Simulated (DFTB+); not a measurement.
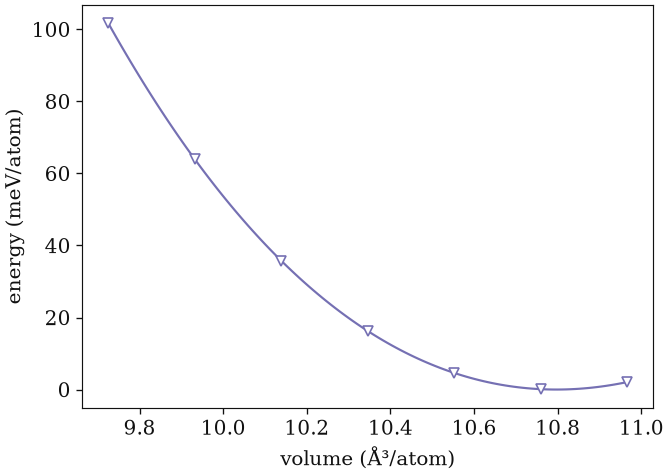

The plot gives the computed energy against volume for SiC, space group F-43m (No. 216).

Cell as given: a = 4.358 Å, b = 4.358 Å, c = 4.358 Å, α = 90.00°, β = 90.00°, γ = 90.00°; 8 atoms.

Method: tight-binding or semiempirical theory, no spin polarisation; energies at scaled volumes of the given cell, shape and fractions fixed, counted from the fit's minimum, third-order Birch-Murnaghan fit (DFTB+ 25.1). Level: IPEA1-xTB.

- k mesh: 4×4×4
- occupations: Fermi–Dirac
- smearing width: 0.05 eV
- potentials: the method's own minimal valence basis

How stiff is the solid, and where is its volume at rest?

Answer. A third-order Birch–Murnaghan fit gives V0 = 10.80 Å³/atom, B0 = 257 GPa and B′ = 4.0.

Keep in mind: older periodic electrostatics.

Cost: the DFTB+ run behind this took 36 s of wall time on one thread of Intel Xeon 6975P-C (Granite Rapids). The host was shared, so the time is rough.
